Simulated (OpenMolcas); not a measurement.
**Tc⁴⁺ among point charges: CASSCF and CASPT2 levels and susceptibility**

How does a field of 6 point charges split the states of Tc⁴⁺, and what χT follows?

Method: state-averaged CASSCF and CASPT2, spin-orbit coupling by RASSI with atomic mean-field integrals. Code: OpenMolcas 26.06.

**1. The system**

| Property | Result |
| --- | --- |
| Species | Tc⁴⁺ (technetium, Z = 43, 39 electrons) |
| Basis | ANO-RCC-VTZP [7s6p4d2f1g], 68 functions |
| Scalar Hamiltonian | DKH2, point nucleus |
| Inactive shells | 1s 2s 2p 3s 3p 3d 4s 4p |
| Active space | 3 electrons in 5 orbitals (4d) |
| Some configurations of this space | 4d3 |
| Orbitals | optimised for each spin and parity, averaged over all roots |

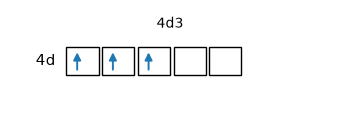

Occupation of the outer shells (arrows by Hund's rule).

The ion sits among 6 point charges of -1.5 e arranged as a trigonal prism (D3h), 2.4 Å from the ion, with a polar angle of 42.2° against the regular 49.1°.

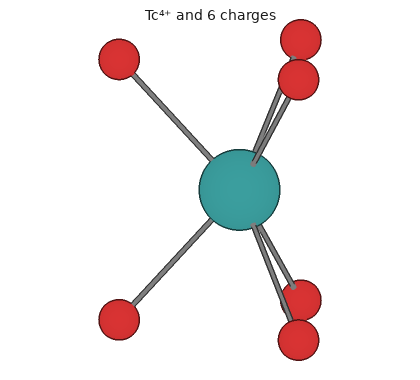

The ion and the point charges (red).

The work runs as a chain of OpenMolcas steps in one folder; each step below is one input file. Labels, J, g values, rates, χT and fits are worked out afterwards by a script from the matrices that RASSI stores.

**2. GATEWAY and SEWARD: basis and integrals**

Contents of a.inp:

```
&GATEWAY
Coord
1

Tc 0.0 0.0 0.0
Basis=ANO-RCC-VTZP
Group=NoSym
NoMove
AngMom=0.0 0.0 0.0
AMFI
XField
6 Angstrom 0
1.612936 0.000000 1.777199 -1.500000
-0.806468 1.396844 1.777199 -1.500000
-0.806468 -1.396844 1.777199 -1.500000
1.612936 0.000000 -1.777199 -1.500000
-0.806468 1.396844 -1.777199 -1.500000
-0.806468 -1.396844 -1.777199 -1.500000
&SEWARD
```

Run with:

```bash
OMP_NUM_THREADS=1 MOLCAS_MEM=1689 MOLCAS_PROJECT=a pymolcas a.inp > a.log
```

Output:

```text
Basis set label: TC.ANO-RCC...7S6P4D2F1G.

      Electronic valence basis set:
      ------------------
      Associated Effective Charge  43.000000 au
      Associated Actual Charge     43.000000 au
      Nuclear Model: Point charge

      Shell  nPrim  nBasis  Cartesian Spherical Contaminant
         s      21       7        X
         p      18       6        X
         d      13       4                 X
         f       6       2                 X
         g       4       1                 X
                  Relativistic Douglas-Kroll-Hess integrals:
                    - DKH order of Hamiltonian: 2
                    - DKH order of Properties : 0
                  Atomic mean-field integrals
```

**3. Reference wave functions, quartets, 10 roots**

Contents of a.inp:

```
&RASSCF
FileOrb=start.orb
Symmetry=1
Spin=4
nActEl=3 0 0
Inactive=18
Ras2=5
CIRoot=10 10 1
SDav=10
CIMx=300
Iter=120 100
PrWF=0.3
OrbListing=Nothing
MaxOrb=0
>>> COPY $Project.JobIph JOB001
```

start.orb holds the contracted functions of the basis, ordered by shell, or the orbitals of the step before.

Output (excerpt; [...] marks lines left out):

```text
[...]
      Number of active orbitals                  5
[...]
      Spin quantum number                      1.5
[...]
      Active orbitals                            5
[...]
      Number of CSFs                            10
      Number of root(s) required                10
[...]
      Convergence after  7 iterations
[...]
      Natural orbitals and occupation numbers for root  1
      sym 1:   0.952933   0.047067   1.000000   0.047067   0.952933
      Natural orbitals and occupation numbers for root  2
      sym 1:   0.830920   0.830920   0.169080   0.169080   1.000000
      Natural orbitals and occupation numbers for root  3
      sym 1:   0.830920   0.169080   1.000000   0.830920   0.169080
::    RASSCF root number  1 Total energy:  -4287.12362347
::    RASSCF root number  2 Total energy:  -4287.11409565
::    RASSCF root number  3 Total energy:  -4287.11409565
[...]
::    RASSCF root number  7 Total energy:  -4287.09535701
::    RASSCF root number  8 Total energy:  -4287.04954357
::    RASSCF root number  9 Total energy:  -4287.04954356
::    RASSCF root number 10 Total energy:  -4287.00754499
```

**4. Reference wave functions, doublets, 40 roots**

Contents of a.inp:

```
&RASSCF
FileOrb=start.orb
Symmetry=1
Spin=2
nActEl=3 0 0
Inactive=18
Ras2=5
CIRoot=40 40 1
SDav=40
CIMx=300
Iter=120 100
PrWF=0.3
OrbListing=Nothing
MaxOrb=0
>>> COPY $Project.JobIph JOB002
```

Output (excerpt; [...] marks lines left out):

```text
[...]
      Number of active orbitals                  5
[...]
      Spin quantum number                      0.5
[...]
      Active orbitals                            5
[...]
      Number of CSFs                            40
      Number of root(s) required                40
[...]
      Convergence after  7 iterations
[...]
      Natural orbitals and occupation numbers for root  1
      sym 1:   0.964343   0.928682   0.071256   0.071377   0.964342
      Natural orbitals and occupation numbers for root  2
      sym 1:   0.964341   0.928682   0.071377   0.071256   0.964344
      Natural orbitals and occupation numbers for root  3
      sym 1:   0.813184   0.373632   0.500000   0.500000   0.813184
::    RASSCF root number  1 Total energy:  -4287.05281112
::    RASSCF root number  2 Total energy:  -4287.05281112
::    RASSCF root number  3 Total energy:  -4287.04514167
[...]
::    RASSCF root number 27 Total energy:  -4286.99617266
::    RASSCF root number 28 Total energy:  -4286.99617265
::    RASSCF root number 29 Total energy:  -4286.95911223
::    RASSCF root number 30 Total energy:  -4286.95905689
```

**5. RASSI: spin-orbit coupling between the states**

Contents of a.inp:

```
&RASSI
NrOfJobIphs=2 10 40
1 2 3 4 5 6 7 8 9 10
1 2 3 4 5 6 7 8 9 10 11 12 13 14 15 16 17 18 19 20 21 22 23 24 25 26 27
28 29 30 31 32 33 34 35 36 37 38 39 40
IphNames
JOB001
JOB002
EJob
SpinOrbit
DIPRint=1.0
SOCoupling=1000.0
Subsets=2
Property=9
'ANGMOM' 1 'ANGMOM' 2 'ANGMOM' 3 'MLTPL  1' 1 'MLTPL  1' 2 'MLTPL  1' 3
'AMFI' 1 'AMFI' 2 'AMFI' 3
SOProperty=3
'ANGMOM' 1 'ANGMOM' 2 'ANGMOM' 3
```

Run with:

```bash
OMP_NUM_THREADS=1 MOLCAS_MEM=1689 MOLCAS_PROJECT=a pymolcas a.inp > a.log
```

Output:

```text
SPIN-FREE ENERGIES:
  (Shifted by EMIN (a.u.) =      -4287.1236234722)

 SF State       Relative EMIN(au)   Rel lowest level(eV)    D:o, cm**(-1)      L_eff

     1             0.0000000000        0.0000000000              0.0000         2.9
     2             0.0095278179        0.2592651340           2091.1143         2.9
     3             0.0095278196        0.2592651802           2091.1147         2.9
     4             0.0276654249        0.7528145629           6071.8589         3.0
     5             0.0276698016        0.7529336593           6072.8195         3.0
     6             0.0282664643        0.7691696775           6203.7718         3.0
     7             0.0282664651        0.7691697008           6203.7720         3.0
    11             0.0708123569        1.9269023933          15541.5159         4.4
    12             0.0708123569        1.9269023933          15541.5159         4.4
     8             0.0740799050        2.0158169085          16258.6598         1.2
     9             0.0740799126        2.0158171143          16258.6615         1.2
    13             0.0784818008        2.1355985954          17224.7643         4.1
    14             0.0785143566        2.1364844829          17231.9095         4.1
    15             0.0797566964        2.1702902710          17504.5715         3.8
    16             0.0797566964        2.1702902710          17504.5715         3.8
    17             0.0813497745        2.2136401358          17854.2118         5.0
    18             0.0813497745        2.2136401358          17854.2118         5.0
    19             0.0835937980        2.2747031252          18346.7180         3.6
    20             0.0870082458        2.3676149818          19096.1027         3.6
    21             0.0870082484        2.3676150547          19096.1033         3.6
    22             0.0918922517        2.5005155553          20168.0181         2.2
    23             0.0918922541        2.5005156185          20168.0186         2.2
    24             0.0966701917        2.6305299246          21216.6547         2.0
    25             0.1065847942        2.9003200018          23392.6584         4.7
    26             0.1065847942        2.9003200018          23392.6584         4.7
    27             0.1098962727        2.9904299235          24119.4439         4.9
    28             0.1099240577        2.9911859924          24125.5420         4.9
    29             0.1139014942        3.0994175526          24998.4885         2.6
    30             0.1142614179        3.1092115744          25077.4826         4.6
    31             0.1142614184        3.1092115891          25077.4827         4.6
    10             0.1160784778        3.1586562938          25476.2811         1.2
    32             0.1182173724        3.2168585807          25945.7142         2.8
    33             0.1182173724        3.2168585807          25945.7142         2.8
    34             0.1193444359        3.2475275419          26193.0761         4.7
    35             0.1193444432        3.2475277402          26193.0777         4.7
    36             0.1248885516        3.3983906160          27409.8688         4.4
    37             0.1274508168        3.4681134028          27972.2210         1.7
    38             0.1274508218        3.4681135400          27972.2221         1.7
    39             0.1645112402        4.4765788978          36106.0438         3.1
    40             0.1645665845        4.4780848928          36118.1905         3.1
Eigenvalues of complex Hamiltonian:
   -----------------------------------
  (Shifted by EMIN (a.u.) =      -4287.1236234722)

 SO State       Relative EMIN(au)   Rel lowest level(eV)    D:o, cm**(-1)     J-value

     1            -0.0053624505        0.0000000000              0.0000         2.0
     2            -0.0053624505        0.0000000000              0.0000         2.0
     3            -0.0024635386        0.0788834096            636.2376         2.5
     4            -0.0024635386        0.0788834096            636.2376         2.5
     5             0.0067357339        0.3292083676           2655.2446         2.9
     6             0.0067357339        0.3292083676           2655.2446         2.9
     7             0.0099470078        0.4165915817           3360.0377         3.2
     8             0.0099470078        0.4165915817           3360.0377         3.2
     9             0.0104240428        0.4295723659           3464.7348         2.6
    10             0.0104240428        0.4295723659           3464.7348         2.6
    11             0.0108937864        0.4423547398           3567.8316         3.9
    12             0.0108937864        0.4423547398           3567.8316         3.9
    13             0.0182923277        0.6436793052           5191.6237         1.6
    14             0.0182923277        0.6436793052           5191.6237         1.6
    15             0.0227674354        0.7654531895           6173.7963         1.7
    16             0.0227674354        0.7654531895           6173.7963         1.7
    17             0.0241746739        0.8037461003           6482.6495         3.1
    18             0.0241746739        0.8037461003           6482.6495         3.1
    19             0.0273462256        0.8900484176           7178.7246         1.4
    20             0.0273462256        0.8900484176           7178.7246         1.4
    21             0.0287993304        0.9295894151           7497.6443         3.5
    22             0.0287993304        0.9295894151           7497.6443         3.5
    23             0.0320510635        1.0180735807           8211.3172         3.5
    24             0.0320510635        1.0180735807           8211.3172         3.5
    25             0.0336565097        1.0617599971           8563.6719         1.7
    26             0.0336565097        1.0617599971           8563.6719         1.7
    27             0.0342131144        1.0769059827           8685.8325         3.1
    28             0.0342131144        1.0769059827           8685.8325         3.1
    29             0.0673770430        1.9793424520          15964.4735         2.1
    30             0.0673770430        1.9793424520          15964.4735         2.1
    31             0.0678073705        1.9910522587          16058.9195         1.9
    32             0.0678073705        1.9910522587          16058.9195         1.9
    33             0.0686894534        2.0150549599          16252.5143         1.5
    34             0.0686894534        2.0150549599          16252.5143         1.5
    35             0.0710532609        2.0793774374          16771.3101         1.6
    36             0.0710532609        2.0793774374          16771.3101         1.6
    37             0.0727704912        2.1261056548          17148.1986         1.8
    38             0.0727704912        2.1261056548          17148.1986         1.8
    39             0.0736954209        2.1512742744          17351.1972         2.6
    40             0.0736954209        2.1512742744          17351.1972         2.6
    41             0.0761964069        2.2193295697          17900.1002         1.6
Weights of the five most important spin-orbit-free states for each spin-orbit state.

 SO State  Total energy (au)           Spin-free states, spin, and weights
 -------------------------------------------------------------------------------------------------------
    1        -0.005362       1 1.5  0.7168    2 1.5  0.1342    3 1.5  0.1342   19 0.5  0.0044   29 0.5  0.0024
    2        -0.005362       1 1.5  0.7168    2 1.5  0.1342    3 1.5  0.1342   19 0.5  0.0044   29 0.5  0.0024
    3        -0.002464       1 1.5  0.8357    2 1.5  0.0768    3 1.5  0.0768    6 1.5  0.0029    7 1.5  0.0029
    4        -0.002464       1 1.5  0.8357    2 1.5  0.0768    3 1.5  0.0768    6 1.5  0.0029    7 1.5  0.0029
    5         0.006736       2 1.5  0.4794    3 1.5  0.4794    6 1.5  0.0174    7 1.5  0.0174   21 0.5  0.0016
    6         0.006736       2 1.5  0.4794    3 1.5  0.4794    6 1.5  0.0174    7 1.5  0.0174   21 0.5  0.0016
    7         0.009947       2 1.5  0.3656    3 1.5  0.3656    1 1.5  0.1560    6 1.5  0.0436    7 1.5  0.0436
    8         0.009947       2 1.5  0.3656    3 1.5  0.3656    1 1.5  0.1560    6 1.5  0.0436    7 1.5  0.0436
    9         0.010424       2 1.5  0.4675    3 1.5  0.4675    7 1.5  0.0264    6 1.5  0.0264   15 0.5  0.0033
   10         0.010424       2 1.5  0.4675    3 1.5  0.4675    7 1.5  0.0264    6 1.5  0.0264   15 0.5  0.0033
   11         0.010894       3 1.5  0.3360    2 1.5  0.3360    1 1.5  0.2703    6 1.5  0.0244    7 1.5  0.0244
   12         0.010894       3 1.5  0.3360    2 1.5  0.3360    1 1.5  0.2703    6 1.5  0.0244    7 1.5  0.0244
```

These steps: 13 s of run time, 1 thread of Arm Neoverse V1, shared host.

Spin-free states, with their symmetry labels:

```
state  degeneracy  E (cm-1)  free-ion L (%)
  4A2           1         0          F (94)
   4E           2      2091          F (93)
  4A1           1      6072         F (100)
  4A2           1      6073         F (100)
   4E           2      6204         F (100)
   2E           2     15542          G (67)
   4E           2     16259          P (93)
  2A2           1     17225          G (86)
  2A1           1     17232          G (86)
   2E           2     17505          G (81)
   2E           2     17854         H (100)
  2A1           1     18347          G (73)
   2E           2     19096          G (79)
   2E           2     20168          P (46)
  2A2           1     21217          P (81)
   2E           2     23393          H (67)
  2A1           1     24119          H (88)
  2A2           1     24126          H (88)
  2A1           1     24998          D (75)
   2E           2     25077          H (76)
  4A2           1     25476          P (94)
   2E           2     25946          D (75)
   2E           2     26193          H (86)
  2A2           1     27410          H (77)
```

With spin-orbit coupling:

| E (cm-1) | Degeneracy | Label | 2S+1 | g |
| --- | --- | --- | --- | --- |
| 0.0 | 2 | E1/2 | 4 | 1.47 1.47 1.92 |
| 636.2 | 2 | E3/2 | 4 | 0.00 0.00 5.66 |
| 2655 | 2 | E1/2 | 4 | 2.12 2.42 2.42 |
| 3360 | 2 | E3/2 | 4 | 0.00 0.00 4.07 |
| 3465 | 2 | E1/2 | 4 | 0.00 0.00 7.87 |
| 3568 | 2 | E1/2 | 4 | 1.78 4.69 4.69 |
| 5192 | 2 | E3/2 | 4 | 0.00 0.00 0.41 |
| 6174 | 2 | E1/2 | 4 | 0.00 0.00 4.51 |
| 6483 | 2 | E1/2 | 4 | 0.24 0.24 1.81 |
| 7179 | 2 | E1/2 | 4 | 0.00 0.00 8.61 |
| 7498 | 2 | E3/2 | 4 | 0.00 0.00 1.86 |
| 8211 | 2 | E1/2 | 4 | 0.00 0.00 5.60 |
| 8564 | 2 | E3/2 | 4 | 0.00 0.00 11.94 |
| 8686 | 2 | E1/2 | 4 | 0.00 0.00 9.34 |
| 15964 | 2 | E1/2 | 2 | 0.01 0.01 6.48 |
| 16059 | 2 | E3/2 | 2 | 0.00 0.00 9.48 |
| 16253 | 2 | E1/2 | 4 | 2.76 2.76 2.87 |
| 16771 | 2 | E1/2 | 4 | 0.98 2.66 2.66 |
| 17148 | 2 | E3/2 | 4 | 0.00 0.00 3.94 |
| 17351 | 2 | E1/2 | 2 | 0.01 0.01 5.55 |
| 17900 | 2 | E1/2 | 4 | 0.00 0.00 7.44 |
| 18626 | 2 | E3/2 | 2 | 0.00 0.00 2.37 |
| 18688 | 2 | E1/2 | 2 | 1.27 2.23 2.23 |
| 19015 | 2 | E1/2 | 2 | 0.08 0.08 7.51 |

The table of states holds 24 of 33 computed; the rest, higher up, is left out. Labels of spin-orbit levels are those of the rotation subgroup (D3 for D3h). Principal g values are given for doublets only; a zero marks a field direction without first-order Zeeman splitting.

Powder χT (cm³ K/mol): 0.25 at 2 K, 0.25 at 5 K, 0.25 at 10 K, 0.26 at 20 K, 0.28 at 50 K, 0.30 at 100 K, 0.33 at 150 K, 0.36 at 200 K, 0.39 at 250 K, 0.43 at 300 K.

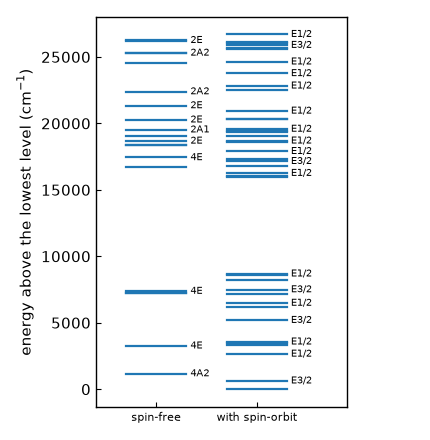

The states in the field without (left) and with (right) spin-orbit coupling.

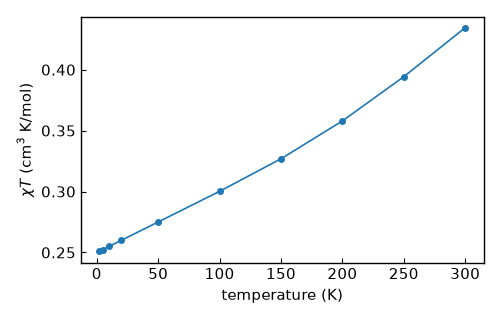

χT against temperature.

Orbitals of the lowest block (energies include the constant potential of the surroundings):

```
shell     space  energy (hartree)  mean occupation  ⟨r²⟩ (bohr²)
   1s  inactive         -777.1187            2.000       0.00155
   2s  inactive         -113.5673            2.000        0.0262
   2p  inactive         -101.4340            6.000        0.0207
   3s  inactive          -20.8293            2.000         0.195
   3p  inactive          -16.7273            6.000         0.199
   3d  inactive          -10.0689           10.000         0.189
   4s  inactive           -3.0057            2.000          1.24
   4p  inactive           -1.7394            6.000          1.50
   4d      RAS2                              3.000          2.46
```

[end of part 1 of 2]
